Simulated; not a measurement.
# AlH₆O₃P: single points with varied inputs

How do the results and run time of AlH₆O₃P respond when the settings are drawn wide?

Computed with an electronic-structure code, Gaussian basis. Level: the settings change from run to run.

## Step 1: The geometry

An earlier PBE0-D4 in a triple-zeta def2 set relaxation fixed the geometry.

SMILES `[OH][Al-]([OH])([OH])[PH3+]`, 11 atoms, charge 0, spin multiplicity 1.

Atoms are counted from 1 here; the program's logs count them from 0.

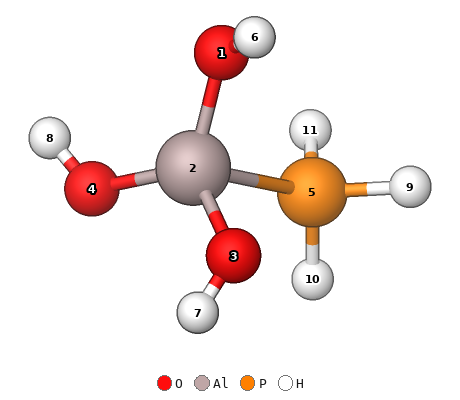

The geometry (oxygen red, aluminium light grey, phosphorus orange, hydrogen white); atoms are numbered from 1 in the order of the file.

## Step 2: BLYP/cc-pVTZ-DK

This run has charge +1, multiplicity 2, atoms shaken by 0.08 Å.

in.yaml

```yaml
crystal:
  periodic: [false, false, false]
  atoms:
    - {symbol: O, position_ang: [-1.702324, 0.296129, 0.855424]}
    - {symbol: Al, position_ang: [-0.416556, -0.457393, 0.752612]}
    - {symbol: O, position_ang: [0.956334, -0.126863, 1.730097]}
    - {symbol: O, position_ang: [-0.408740, -2.053324, 0.004913]}
    - {symbol: P, position_ang: [0.574283, 0.844654, -1.384088]}
    - {symbol: H, position_ang: [-1.711512, 0.906042, 1.750361]}
    - {symbol: H, position_ang: [1.722523, -0.719746, 2.065959]}
    - {symbol: H, position_ang: [-1.155465, -2.480757, -0.128897]}
    - {symbol: H, position_ang: [0.705054, 2.326265, -1.139394]}
    - {symbol: H, position_ang: [1.824118, 0.400130, -1.870722]}
    - {symbol: H, position_ang: [-0.277074, 0.967697, -2.558315]}
basis:
  gaussian: {orbitals: cc-pVTZ-DK}
total_charge: 1
magnetization: {spin_polarized: true, initial_magnetization: 1}
hamiltonian: {xc: {name: BLYP}}
output: {forces: true}
```

Command:

```sh
> dft run in.yaml --threads 4 --pin off --events-out ev --progress --plain --max-ram 10444MiB
```

What it wrote, cut to the lines that bear on the results:

```text
Functional definition: BLYP
  name "BLYP"
  cite "Becke, Phys. Rev. A 38, 3098 (1988) doi:10.1103/PhysRevA.38.3098"
  cite "Lee, Yang & Parr, Phys. Rev. B 37, 785 (1988) doi:10.1103/PhysRevB.37.785"
[...]
1401 factors; their error is unknown
[...]
mean field -22159.20241332 eV, -814.3356686428 hartree, gradient 1.2e-5 eV, S^2 0.752440; 8 other end points of the search recorded, 0 dependent functions left out
[...]
reference -22159.20280800 eV, -814.3356831467 hartree; 29, 28 occupied and 213, 214 virtual orbitals, 1401 factors
Total energy: -22159.20280800 eV, -814.3356831467 hartree
Relativity: scalar
Atom 0 at    -1.702324     0.296129     0.855424 Å, force    -8.610577     7.700436     4.215347 eV/Å
Atom 1 at    -0.416556    -0.457393     0.752612 Å, force     8.647138    -6.147829    -1.245669 eV/Å
Atom 2 at     0.956334    -0.126863     1.730097 Å, force     2.283973    -0.812821     0.902244 eV/Å
Atom 3 at    -0.408740    -2.053324     0.004913 Å, force     6.077261     3.776397     0.810228 eV/Å
Atom 4 at     0.574283     0.844654    -1.384088 Å, force    -0.560474     1.711850    -0.396632 eV/Å
Atom 5 at    -1.711512     0.906042     1.750361 Å, force    -0.681640    -1.708919    -3.000580 eV/Å
Atom 6 at     1.722523    -0.719746     2.065959 Å, force    -1.709479     1.177030    -0.701065 eV/Å
Atom 7 at    -1.155465    -2.480757    -0.128897 Å, force    -6.038234    -3.754970    -1.143367 eV/Å
Atom 8 at     0.705054     2.326265    -1.139394 Å, force     0.135807    -1.563662     0.024965 eV/Å
Atom 9 at     1.824118     0.400130    -1.870722 Å, force     0.053410     0.078489    -0.046546 eV/Å
Atom 10 at    -0.277074     0.967697    -2.558315 Å, force     0.402815    -0.456001     0.581076 eV/Å
Dipole moment:     0.313608     0.316602    -0.331257 e Å
```

It took 11 s on 4 threads of Arm Neoverse V2, shared host.

Largest force 12.297 eV/Å, ⟨S²⟩ 0.752.

## Step 3: PBE0-DH/cc-pVTZ

This run has a point charge of -1.00 e beside it, high accuracy.

in.yaml

```yaml
crystal:
  periodic: [false, false, false]
  atoms:
    - {symbol: O, position_ang: [-1.745027, 0.416979, 0.955309]}
    - {symbol: Al, position_ang: [-0.289598, -0.453536, 0.721180]}
    - {symbol: O, position_ang: [1.028734, -0.118439, 1.760807]}
    - {symbol: O, position_ang: [-0.381540, -2.006233, 0.005958]}
    - {symbol: P, position_ang: [0.547495, 0.816876, -1.317775]}
    - {symbol: H, position_ang: [-1.842602, 1.016991, 1.692428]}
    - {symbol: H, position_ang: [1.656692, -0.801216, 1.989630]}
    - {symbol: H, position_ang: [-1.227473, -2.406044, -0.187646]}
    - {symbol: H, position_ang: [0.849478, 2.188111, -1.193089]}
    - {symbol: H, position_ang: [1.740008, 0.399620, -1.942864]}
    - {symbol: H, position_ang: [-0.270667, 0.889792, -2.463340]}
basis:
  gaussian: {orbitals: cc-pVTZ, point_charges: [{charge: -1.00, position_ang: [5.398, 0.612, 0.480]}]}
hamiltonian: {xc: {name: PBE0-DH}}
accuracy: high
output: {forces: true}
```

The command is unchanged.

What it wrote, cut to the lines that bear on the results:

```text
Functional definition: PBE0-DH
  name "PBE0-DH"
  cite "Brémond & Adamo, J. Chem. Phys. 135, 024106 (2011) doi:10.1063/1.3604569"
  cite "Perdew, Burke & Ernzerhof, Phys. Rev. Lett. 77, 3865 (1996) doi:10.1103/PhysRevLett.77.3865"
[...]
4251 factors; integrals over basis functions are off by at most 6.5e-9 eV
[...]
mean field -22114.13709617 eV, -812.6795487836 hartree, gradient 5.1e-8 eV, S^2 0.000000; 0 other end points of the search recorded, 0 dependent functions left out
13 core orbitals not correlated: weight in the atoms' cores, before any rotation towards them, 1.000 or more for the frozen orbitals, at most 0.000 for the correlated occupied ones
reference -22114.13709873 eV, -812.6795488777 hartree; 16, 16 occupied and 213, 213 virtual orbitals, 4251 factors
second order -32.42230877 eV of doubles, -0.00000000 eV of singles
[...]
Atom 1 at    -0.289598    -0.453536     0.721180 Å, force     0.623565     0.165145     0.075474 eV/Å
Atom 2 at     1.028734    -0.118439     1.760807 Å, force    -0.342135    -0.316602     0.112635 eV/Å
Atom 3 at    -0.381540    -2.006233     0.005958 Å, force    -0.464600    -0.355763    -0.122811 eV/Å
Atom 4 at     0.547495     0.816876    -1.317775 Å, force     0.303729     0.087593    -0.114071 eV/Å
Atom 5 at    -1.842602     1.016991     1.692428 Å, force     0.115432    -0.217899    -0.243972 eV/Å
Atom 6 at     1.656692    -0.801216     1.989630 Å, force     0.037739     0.328841    -0.168095 eV/Å
Atom 7 at    -1.227473    -2.406044    -0.187646 Å, force     0.286617     0.162446     0.067160 eV/Å
Atom 8 at     0.849478     2.188111    -1.193089 Å, force    -0.042400    -0.110465     0.016165 eV/Å
Atom 9 at     1.740008     0.399620    -1.942864 Å, force    -0.076317     0.004679     0.124048 eV/Å
Atom 10 at    -0.270667     0.889792    -2.463340 Å, force    -0.006308     0.010184     0.049564 eV/Å
Dipole moment:     0.455382     0.341873    -0.491541 e Å
```

Wall time 44 s (4 threads of Arm Neoverse V2, shared host); peak memory 1.8 GiB.

Largest force 0.649 eV/Å, dipole 3.61 D.

## Step 4: PBE-QIDH/cc-pVDZ

This run has charge -1, multiplicity 2.

Edit in.yaml of step 3 so:

```diff
@@ -15,5 +15,6 @@
 basis:
-  gaussian: {orbitals: cc-pVTZ, point_charges: [{charge: -1.00, position_ang: [5.398, 0.612, 0.480]}]}
-hamiltonian: {xc: {name: PBE0-DH}}
-accuracy: high
+  gaussian: {orbitals: cc-pVDZ}
+total_charge: -1
+magnetization: {spin_polarized: true, initial_magnetization: 1}
+hamiltonian: {xc: {name: PBE-QIDH}}
 output: {forces: true}
```

Launched as before.

What it wrote, cut to the lines that bear on the results:

```text
Functional definition: PBE-QIDH
  name "PBE-QIDH"
  cite "Brémond, Sancho-García, Pérez-Jiménez & Adamo, J. Chem. Phys. 141, 031101 (2014) doi:10.1063/1.4890314"
  cite "Perdew, Burke & Ernzerhof, Phys. Rev. Lett. 77, 3865 (1996) doi:10.1103/PhysRevLett.77.3865"
[...]
1015 factors; integrals over basis functions are off by at most 1.2e-3 eV
[...]
mean field -22097.87532734 eV, -812.0819398020 hartree, gradient 2.7e-6 eV, S^2 0.758310; 12 other end points of the search recorded, 0 dependent functions left out
13 core orbitals not correlated: weight in the atoms' cores, before any rotation towards them, 1.000 or more for the frozen orbitals, at most 0.000 for the correlated occupied ones
reference -22097.87534231 eV, -812.0819403520 hartree; 17, 16 occupied and 78, 79 virtual orbitals, 1015 factors
second order -23.88487133 eV of doubles, -0.00000000 eV of singles
[...]
Atom 1 at    -0.289598    -0.453536     0.721180 Å, force     1.054709     1.650906    -2.322676 eV/Å
Atom 2 at     1.028734    -0.118439     1.760807 Å, force     0.587692    -0.041517     1.719203 eV/Å
Atom 3 at    -0.381540    -2.006233     0.005958 Å, force    -0.227690    -1.616008    -0.069617 eV/Å
Atom 4 at     0.547495     0.816876    -1.317775 Å, force    -0.978307     0.312746     4.191330 eV/Å
Atom 5 at    -1.842602     1.016991     1.692428 Å, force     0.080077     0.023689     0.076651 eV/Å
Atom 6 at     1.656692    -0.801216     1.989630 Å, force    -0.043505    -0.011693    -0.149932 eV/Å
Atom 7 at    -1.227473    -2.406044    -0.187646 Å, force     0.011152     0.166365     0.004399 eV/Å
Atom 8 at     0.849478     2.188111    -1.193089 Å, force    -0.018011     0.123825     0.191950 eV/Å
Atom 9 at     1.740008     0.399620    -1.942864 Å, force     1.349054    -0.609685    -2.048368 eV/Å
Atom 10 at    -0.270667     0.889792    -2.463340 Å, force    -0.380571    -0.189688    -2.474643 eV/Å
Dipole moment:    -0.264352    -0.336035     0.688985 e Å
```

Wall time 40 s (4 threads of Arm Neoverse V2, shared host).

Largest force 4.315 eV/Å, ⟨S²⟩ 0.758.

## Step 5: revPBE0/def2-TZVPP

This run has coordinates scaled by 0.96, D3(BJ) dispersion.

in.yaml

```yaml
crystal:
  periodic: [false, false, false]
  atoms:
    - {symbol: O, position_ang: [-1.675226, 0.400300, 0.917097]}
    - {symbol: Al, position_ang: [-0.278014, -0.435395, 0.692333]}
    - {symbol: O, position_ang: [0.987585, -0.113702, 1.690374]}
    - {symbol: O, position_ang: [-0.366278, -1.925984, 0.005720]}
    - {symbol: P, position_ang: [0.525596, 0.784201, -1.265064]}
    - {symbol: H, position_ang: [-1.768898, 0.976312, 1.624731]}
    - {symbol: H, position_ang: [1.590424, -0.769167, 1.910045]}
    - {symbol: H, position_ang: [-1.178374, -2.309802, -0.180140]}
    - {symbol: H, position_ang: [0.815499, 2.100586, -1.145365]}
    - {symbol: H, position_ang: [1.670408, 0.383635, -1.865150]}
    - {symbol: H, position_ang: [-0.259840, 0.854200, -2.364806]}
basis:
  gaussian: {orbitals: def2-TZVPP}
hamiltonian: {xc: {name: revPBE0}, dispersion: d3bj}
output: {forces: true}
```

Launched as before.

What it wrote, cut to the lines that bear on the results:

```text
Functional definition: revPBE0
  name "revPBE0"
  cite "Zhang & Yang, Phys. Rev. Lett. 80, 890 (1998) doi:10.1103/PhysRevLett.80.890"
  cite "Adamo & Barone, J. Chem. Phys. 110, 6158 (1999) doi:10.1063/1.478522"
  cite "Perdew, Burke & Ernzerhof, Phys. Rev. Lett. 77, 3865 (1996) doi:10.1103/PhysRevLett.77.3865"
[...]
1407 factors; their error is unknown
[...]
mean field -22126.02230919 eV, -813.1163223060 hartree, gradient 3.1e-5 eV, S^2 0.000000; 0 other end points of the search recorded, 0 dependent functions left out
[...]
reference -22126.02235523 eV, -813.1163239982 hartree; 29, 29 occupied and 232, 232 virtual orbitals, 1407 factors
Total energy: -22126.50298736 eV, -813.1339869030 hartree
Atom 0 at    -1.675226     0.400300     0.917097 Å, force    -1.641412    -0.200630    -1.201165 eV/Å
Atom 1 at    -0.278014    -0.435395     0.692333 Å, force     0.198741     0.299767    -0.480456 eV/Å
Atom 2 at     0.987585    -0.113702     1.690374 Å, force     0.312782     1.820715     0.872942 eV/Å
Atom 3 at    -0.366278    -1.925984     0.005720 Å, force     1.637154    -1.140706    -0.439038 eV/Å
Atom 4 at     0.525596     0.784201    -1.265064 Å, force    -0.430014    -0.650371     1.043493 eV/Å
Atom 5 at    -1.768898     0.976312     1.624731 Å, force    -0.410222     1.454524     1.675264 eV/Å
Atom 6 at     1.590424    -0.769167     1.910045 Å, force     1.575268    -1.479510     0.648786 eV/Å
Atom 7 at    -1.178374    -2.309802    -0.180140 Å, force    -1.897656    -1.096537    -0.526698 eV/Å
Atom 8 at     0.815499     2.100586    -1.145365 Å, force     0.297018     1.393820     0.164689 eV/Å
Atom 9 at     1.670408     0.383635    -1.865150 Å, force     1.218007    -0.453564    -0.610203 eV/Å
Atom 10 at    -0.259840     0.854200    -2.364806 Å, force    -0.859667     0.052492    -1.147614 eV/Å
Dipole moment:     0.194737     0.294521    -0.473610 e Å
```

It took 3.9 s on 4 threads of Arm Neoverse V2, shared host; peak memory 0.75 GiB.

Largest force 2.256 eV/Å, dipole 2.84 D.

## Step 6: r2SCAN0/6-31G

This run has atoms shaken by 0.08 Å, a grid of angular degree 23.

in.yaml

```yaml
crystal:
  periodic: [false, false, false]
  atoms:
    - {symbol: O, position_ang: [-1.729281, 0.425780, 0.996616]}
    - {symbol: Al, position_ang: [-0.370467, -0.392844, 0.707919]}
    - {symbol: O, position_ang: [0.998495, -0.067649, 1.833128]}
    - {symbol: O, position_ang: [-0.291604, -2.037336, -0.140066]}
    - {symbol: P, position_ang: [0.512570, 0.893616, -1.302346]}
    - {symbol: H, position_ang: [-1.782730, 1.036994, 1.714125]}
    - {symbol: H, position_ang: [1.659608, -0.760766, 1.994229]}
    - {symbol: H, position_ang: [-1.297630, -2.534250, -0.221296]}
    - {symbol: H, position_ang: [0.858334, 2.240686, -1.159596]}
    - {symbol: H, position_ang: [1.893581, 0.490275, -1.890990]}
    - {symbol: H, position_ang: [-0.322659, 0.886485, -2.501938]}
basis:
  gaussian: {orbitals: 6-31G, final_grid: {core_spheres: 8, valence_spheres: 7, degree: 23}}
hamiltonian: {xc: {name: r2SCAN0}}
output: {forces: true}
```

Same command.

What it wrote, cut to the lines that bear on the results:

```text
Functional definition: r2SCAN0
  name "r2SCAN0"
  cite "Bursch, Neugebauer, Ehlert & Grimme, J. Chem. Phys. 156, 134105 (2022) doi:10.1063/5.0086040"
  cite "Furness, Kaplan, Ning, Perdew & Sun, J. Phys. Chem. Lett. 11, 8208 (2020) doi:10.1021/acs.jpclett.0c02405"
  cite "Furness, Kaplan, Ning, Perdew & Sun, J. Phys. Chem. Lett. 11, 9248 (2020) doi:10.1021/acs.jpclett.0c03077"
  parent r2scan
[...]
696 factors; integrals over basis functions are off by at most 2.5e-4 eV
[...]
mean field -22117.43106009 eV, -812.8005997250 hartree, gradient 7.5e-6 eV, S^2 0.000000; 0 other end points of the search recorded, 0 dependent functions left out
[...]
reference -22117.43107255 eV, -812.8006001831 hartree; 29, 29 occupied and 36, 36 virtual orbitals, 696 factors
Total energy: -22117.43107255 eV, -812.8006001831 hartree
[...]
Atom 1 at    -0.370467    -0.392844     0.707919 Å, force     4.912737    -3.508602    -1.242260 eV/Å
Atom 2 at     0.998495    -0.067649     1.833128 Å, force    -0.657880    -0.740460    -0.778255 eV/Å
Atom 3 at    -0.291604    -2.037336    -0.140066 Å, force    -4.611228    -0.486131     0.498243 eV/Å
Atom 4 at     0.512570     0.893616    -1.302346 Å, force     1.570329    -1.082459    -1.330368 eV/Å
Atom 5 at    -1.782730     1.036994     1.714125 Å, force    -0.829874     0.724682     0.581902 eV/Å
Atom 6 at     1.659608    -0.760766     1.994229 Å, force    -0.162429     0.429053     0.103756 eV/Å
Atom 7 at    -1.297630    -2.534250    -0.221296 Å, force     4.267598     1.960399     0.287569 eV/Å
Atom 8 at     0.858334     2.240686    -1.159596 Å, force    -0.193517     0.648227     0.011751 eV/Å
Atom 9 at     1.893581     0.490275    -1.890990 Å, force    -1.985397     0.276715     0.710986 eV/Å
Atom 10 at    -0.322659     0.886485    -2.501938 Å, force     0.587706     0.150687     0.588732 eV/Å
Dipole moment:     0.082881     0.443482    -0.514270 e Å
```

It took 1 s on 4 threads of Arm Neoverse V2, shared host.

Largest force 6.163 eV/Å, dipole 3.29 D.

(Part 1 of 2 ends here.)
